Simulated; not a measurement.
# PN (singlet): the correlation ladder at distance N1–P2 = 1.309 Å, 6-31G, part 2 of 2

Gaussian basis; 6-31G, core rule «outside noble gas», up to 6 orbitals frozen.

**9. CASSCF and MRCISD+Q, 2 electrons in 2 orbitals**

in.yaml reads:

```yaml
crystal:
  periodic: [false, false, false]
  atoms:
    - {symbol: N, position_ang: [0.000000, 0.000000, 0.000000]}
    - {symbol: P, position_ang: [0.000000, 0.000000, 1.309000]}
basis:
  gaussian: {orbitals: 6-31G}
correlation: {method: fic_mrcisd_q, electrons: outside_noble_gas, active_space: {window: {electrons: 2, orbitals: 2}}}
```

Command:

```bash
dft run in.yaml --threads 1 --pin off --events-out ev --progress --plain --max-ram 2393MiB
```

Output:

```text
Functional definition: HF
  name "HF"
  cite "Fock, Z. Phys. 61, 126 (1930) doi:10.1007/BF01340294"
  parent pbe
  exchange = exact_x
  correlation = 0
273 factors; integrals over basis functions are off by at most 8.2e-5 eV
mean field evaluation 1: about -10744.2582 eV, gradient 3.7e1 eV
mean field evaluation 2: about -10744.2667 eV, gradient 3.7e1 eV
mean field evaluation 4: about -10747.5650 eV, gradient 1.8e0 eV
mean field evaluation 8: about -10747.5859 eV, gradient 4.7e-5 eV
mean field -10747.58592875 eV, -394.9664979062 hartree, gradient 1.4e-6 eV, S^2 0.000000; 0 other end points of the search recorded, 0 dependent functions left out
reference -10747.58592875 eV, -394.9664979062 hartree; 11, 11 occupied and 11, 11 virtual orbitals, 273 factors
state -10748.34984273 eV, -394.9945712272 hartree
contracted CI cycle   1: correlation 0.00000000 eV, 0.0000000000 hartree, residual 1.60e1 eV
contracted CI cycle   2: correlation -3.63600019 eV, -0.1336205424 hartree, residual 3.51e0 eV
contracted CI cycle   3: correlation -3.86817161 eV, -0.1421526848 hartree, residual 9.78e-1 eV
contracted CI cycle   4: correlation -3.88690969 eV, -0.1428412963 hartree, residual 2.91e-1 eV
contracted CI cycle   5: correlation -3.88868085 eV, -0.1429063854 hartree, residual 8.33e-2 eV
contracted CI cycle   6: correlation -3.88881886 eV, -0.1429114573 hartree, residual 2.15e-2 eV
contracted CI cycle   7: correlation -3.88882782 eV, -0.1429117864 hartree, residual 6.52e-3 eV
contracted CI cycle   8: correlation -3.88882879 eV, -0.1429118222 hartree, residual 2.42e-3 eV
contracted CI cycle   9: correlation -3.88882895 eV, -0.1429118278 hartree, residual 1.09e-3 eV
state -10748.34984273 eV, -394.9945712272 hartree; corrected -10752.53086164 eV, -395.1482208380 hartree
Total energy: -10752.53086164 eV, -395.1482208380 hartree
```

It took 0.48 s on 1 thread of Arm Neoverse V1, shared host.

From the report: 4 determinants; active occupations 1.93, 0.07.

**10. CASSCF and NEVPT2, 2 electrons in 2 orbitals**

in.yaml reads:

```yaml
crystal:
  periodic: [false, false, false]
  atoms:
    - {symbol: N, position_ang: [0.000000, 0.000000, 0.000000]}
    - {symbol: P, position_ang: [0.000000, 0.000000, 1.309000]}
basis:
  gaussian: {orbitals: 6-31G}
correlation: {method: sc_nevpt2, electrons: outside_noble_gas, active_space: {window: {electrons: 2, orbitals: 2}}}
```

Same command.

Output:

```text
Functional definition: HF
  name "HF"
  cite "Fock, Z. Phys. 61, 126 (1930) doi:10.1007/BF01340294"
  parent pbe
  exchange = exact_x
  correlation = 0
273 factors; integrals over basis functions are off by at most 8.2e-5 eV
mean field evaluation 1: about -10744.2582 eV, gradient 3.7e1 eV
mean field evaluation 2: about -10744.2667 eV, gradient 3.7e1 eV
mean field evaluation 4: about -10747.5650 eV, gradient 1.8e0 eV
mean field evaluation 8: about -10747.5859 eV, gradient 4.7e-5 eV
mean field -10747.58592875 eV, -394.9664979062 hartree, gradient 1.4e-6 eV, S^2 0.000000; 0 other end points of the search recorded, 0 dependent functions left out
reference -10747.58592875 eV, -394.9664979062 hartree; 11, 11 occupied and 11, 11 virtual orbitals, 273 factors
state -10748.34984273 eV, -394.9945712272 hartree
state -10748.34984273 eV, -394.9945712272 hartree; corrected -10752.49768094 eV, -395.1470014700 hartree
Total energy: -10752.49768094 eV, -395.1470014700 hartree
```

It took 0.33 s on 1 thread of Arm Neoverse V1, shared host.

From the report: 4 determinants; active occupations 1.93, 0.07.

**11. CASSCF and MRCISD+Q, 10 electrons in 8 orbitals**

in.yaml reads:

```yaml
crystal:
  periodic: [false, false, false]
  atoms:
    - {symbol: N, position_ang: [0.000000, 0.000000, 0.000000]}
    - {symbol: P, position_ang: [0.000000, 0.000000, 1.309000]}
basis:
  gaussian: {orbitals: 6-31G}
correlation: {method: fic_mrcisd_q, electrons: outside_noble_gas, active_space: {window: {electrons: 10, orbitals: 8}, shells: [{species: "N", l: s, shell: 2}, {species: "N", l: p, shell: 2}, {species: P, l: s, shell: 3}, {species: P, l: p, shell: 3}]}}
```

Launched as before.

Output:

```text
Functional definition: HF
  name "HF"
  cite "Fock, Z. Phys. 61, 126 (1930) doi:10.1007/BF01340294"
  parent pbe
  exchange = exact_x
  correlation = 0
460 factors; integrals over basis functions are off by at most 3.6e-8 eV
mean field evaluation 1: about -10744.2582 eV, gradient 3.7e1 eV
mean field evaluation 2: about -10744.2668 eV, gradient 3.7e1 eV
mean field evaluation 4: about -10747.5652 eV, gradient 1.8e0 eV
mean field evaluation 8: about -10747.5861 eV, gradient 4.7e-5 eV
mean field -10747.58610052 eV, -394.9665042185 hartree, gradient 1.4e-6 eV, S^2 0.000000; 0 other end points of the search recorded, 0 dependent functions left out
reference -10747.58610052 eV, -394.9665042185 hartree; 11, 11 occupied and 11, 11 virtual orbitals, 460 factors
state -10751.04605027 eV, -395.0936550267 hartree
contracted CI cycle   1: correlation 0.00000000 eV, 0.0000000000 hartree, residual 1.01e1 eV
contracted CI cycle   2: correlation -1.48785906 eV, -0.0546778119 hartree, residual 2.28e0 eV
contracted CI cycle   3: correlation -1.56126497 eV, -0.0573754295 hartree, residual 5.67e-1 eV
contracted CI cycle   4: correlation -1.56602820 eV, -0.0575504747 hartree, residual 1.50e-1 eV
contracted CI cycle   5: correlation -1.56636223 eV, -0.0575627501 hartree, residual 3.65e-2 eV
contracted CI cycle   6: correlation -1.56638192 eV, -0.0575634740 hartree, residual 1.13e-2 eV
contracted CI cycle   7: correlation -1.56638357 eV, -0.0575635345 hartree, residual 3.26e-3 eV
contracted CI cycle   8: correlation -1.56638372 eV, -0.0575635400 hartree, residual 8.06e-4 eV
state -10751.04605027 eV, -395.0936550267 hartree; corrected -10752.65642136 eV, -395.1528350726 hartree
Total energy: -10752.65642136 eV, -395.1528350726 hartree
Checks for a lower state left out: starts, orbital_swaps
```

Run time: 2.3 s. Hardware: 1 thread of Arm Neoverse V1, shared host.

From the report: 792 determinants; active occupations 2.00, 1.99, 1.98, 1.94, 1.94, 0.07, 0.07, 0.02.

**12. CASSCF and NEVPT2, 10 electrons in 8 orbitals**

in.yaml reads:

```yaml
crystal:
  periodic: [false, false, false]
  atoms:
    - {symbol: N, position_ang: [0.000000, 0.000000, 0.000000]}
    - {symbol: P, position_ang: [0.000000, 0.000000, 1.309000]}
basis:
  gaussian: {orbitals: 6-31G}
correlation: {method: sc_nevpt2, electrons: outside_noble_gas, active_space: {window: {electrons: 10, orbitals: 8}, shells: [{species: "N", l: s, shell: 2}, {species: "N", l: p, shell: 2}, {species: P, l: s, shell: 3}, {species: P, l: p, shell: 3}]}}
```

Same command.

Output:

```text
Functional definition: HF
  name "HF"
  cite "Fock, Z. Phys. 61, 126 (1930) doi:10.1007/BF01340294"
  parent pbe
  exchange = exact_x
  correlation = 0
460 factors; integrals over basis functions are off by at most 3.6e-8 eV
mean field evaluation 1: about -10744.2582 eV, gradient 3.7e1 eV
mean field evaluation 2: about -10744.2668 eV, gradient 3.7e1 eV
mean field evaluation 4: about -10747.5652 eV, gradient 1.8e0 eV
mean field evaluation 8: about -10747.5861 eV, gradient 4.7e-5 eV
mean field -10747.58610052 eV, -394.9665042185 hartree, gradient 1.4e-6 eV, S^2 0.000000; 0 other end points of the search recorded, 0 dependent functions left out
reference -10747.58610052 eV, -394.9665042185 hartree; 11, 11 occupied and 11, 11 virtual orbitals, 460 factors
state -10751.04605027 eV, -395.0936550267 hartree
state -10751.04605027 eV, -395.0936550267 hartree; corrected -10752.26660526 eV, -395.1385095951 hartree
Total energy: -10752.26660526 eV, -395.1385095951 hartree
Checks for a lower state left out: starts, orbital_swaps
```

Run time: 1.5 s. Hardware: 1 thread of Arm Neoverse V1, shared host.

From the report: 792 determinants; active occupations 2.00, 1.99, 1.98, 1.94, 1.94, 0.07, 0.07, 0.02.

**13. Full CI**

in.yaml reads:

```yaml
crystal:
  periodic: [false, false, false]
  atoms:
    - {symbol: N, position_ang: [0.000000, 0.000000, 0.000000]}
    - {symbol: P, position_ang: [0.000000, 0.000000, 1.309000]}
basis:
  gaussian: {orbitals: 6-31G}
correlation: {method: fci, electrons: outside_noble_gas}
```

Launched as before.

Output:

```text
Functional definition: HF
  name "HF"
  cite "Fock, Z. Phys. 61, 126 (1930) doi:10.1007/BF01340294"
  parent pbe
  exchange = exact_x
  correlation = 0
460 factors; integrals over basis functions are off by at most 3.6e-8 eV
mean field evaluation 1: about -10744.2582 eV, gradient 3.7e1 eV
mean field evaluation 2: about -10744.2668 eV, gradient 3.7e1 eV
mean field evaluation 4: about -10747.5652 eV, gradient 1.8e0 eV
mean field evaluation 8: about -10747.5861 eV, gradient 4.7e-5 eV
mean field -10747.58610052 eV, -394.9665042185 hartree, gradient 1.4e-6 eV, S^2 0.000000; 0 other end points of the search recorded, 0 dependent functions left out
6 core orbitals not correlated: weight in the atoms' cores, before any rotation towards them, 1.000 or more for the frozen orbitals, at most 0.000 for the correlated occupied ones
reference -10747.58610052 eV, -394.9665042185 hartree; 5, 5 occupied and 11, 11 virtual orbitals, 460 factors
state -10752.67668729 eV, -395.1535798320 hartree
Total energy: -10752.67668729 eV, -395.1535798320 hartree
```

Run time: 25 s. Hardware: 1 thread of Arm Neoverse V1, shared host; peak memory 0.48 GiB.

From the report: 4,777,056 determinants, symmetry A1.

**14. Natural occupations**

Natural occupations of the FCI state about the gap (report; correlated orbitals 1 to 10): 1.987, 1.971, 1.968, 1.925, 1.925, 0.077, 0.077, 0.025, 0.016, 0.007. The count of effectively unpaired electrons, Σ n²(2 − n)², is 0.10; a single determinant of this spin has 0.

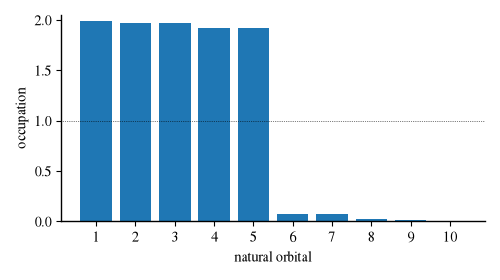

Natural occupations of the FCI state.

**15. Misses and costs**

The yardstick is full CI for this spin, exact in this basis with these frozen cores. Rows without a time come out of other runs: HF, MP2 and CCSD of CCSD(T), CCSDT of CCSDT(Q), CASSCF and MRCISD of the multireference runs.

Differences are taken before rounding.

| method | energy from the lowest RHF (meV) | from FCI (meV) | time |
| --- | --- | --- | --- |
| RHF | 0.0 | +5090.8 |  |
| RMP2 | -5039.7 | +51.0 |  |
| CISD | -4546.1 | +544.6 | 0.33 s |
| RCCSD | -4892.0 | +198.8 |  |
| RCCSD(T) | -5046.4 | +44.3 | 0.21 s |
| BCCD(T) | -5046.7 | +44.1 | 0.24 s |
| RCCSDT | -5049.0 | +41.8 |  |
| CISDTQ | -5056.9 | +33.8 | 1.5 s |
| RCCSDT(Q) | -5093.0 | -2.3 | 0.69 s |
| RCCSDTQ | -5086.2 | +4.5 | 4.7 s |
| CASSCF pair | -763.9 | +4326.8 |  |
| NEVPT2 pair | -4911.8 | +179.0 | 0.33 s |
| MRCISD pair | -4652.7 | +438.0 |  |
| MRCISD+Q pair | -4944.9 | +145.8 | 0.48 s |
| CASSCF valence | -3460.1 | +1630.6 |  |
| NEVPT2 valence | -4680.7 | +410.1 | 1.5 s |
| MRCISD valence | -5026.5 | +64.3 |  |
| MRCISD+Q valence | -5070.5 | +20.3 | 2.3 s |
| FCI | -5090.8 | 0 | 25 s |

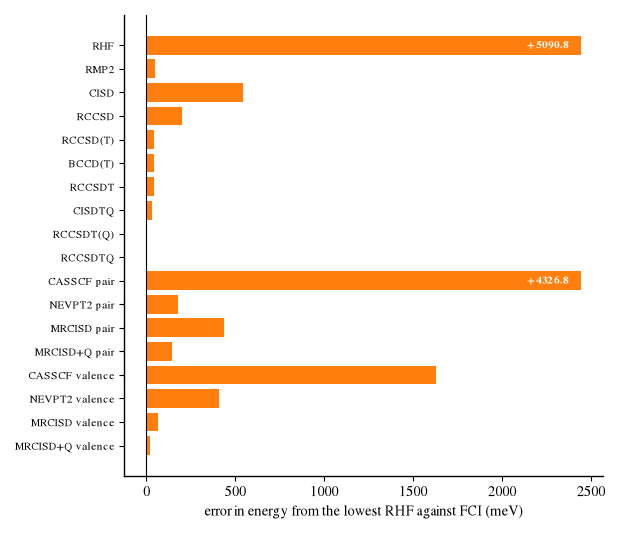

Error of each method against FCI. Bars with a number in them are cut short.

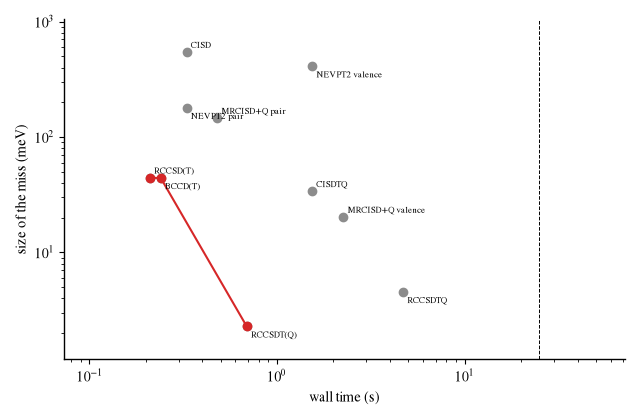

Accuracy for the time spent; red marks the levels that beat every quicker one drawn (of those quicker than the yardstick), and the dashed line is the time of FCI. Times are from a shared host. Runs this short are mostly start-up, so their order is noise.

**16. What came out**

This closing draws on all 2 parts.

| quantity | value |
| --- | --- |
| FCI below the RHF energy | -5.0908 eV |
| RMP2 from FCI | +51.0 meV |
| RCCSD from FCI | +198.8 meV |
| RCCSD(T) from FCI | +44.3 meV |
| RCCSDT(Q) from FCI | -2.3 meV |
| NEVPT2 pair from FCI | +179.0 meV |
| MRCISD+Q pair from FCI | +145.8 meV |
| NEVPT2 valence from FCI | +410.1 meV |
| levels within 1 kcal/mol (43 meV) | RCCSDT, CISDTQ, RCCSDT(Q), RCCSDTQ, MRCISD+Q valence |
| T1 diagnostic | 0.013 |
| effectively unpaired electrons | 0.10 |

What this shows: RCCSD(T) misses by +44.3 meV, 0.9 % of the correlation energy. RCCSDT(Q) falls below full CI, which methods that aren't variational can do. One determinant dominates. Of the multireference levels listed MRCISD+Q valence comes nearest in total energy (+20.3 meV), which doesn't show that its space is the better one. These misses are within one basis, not against nature.
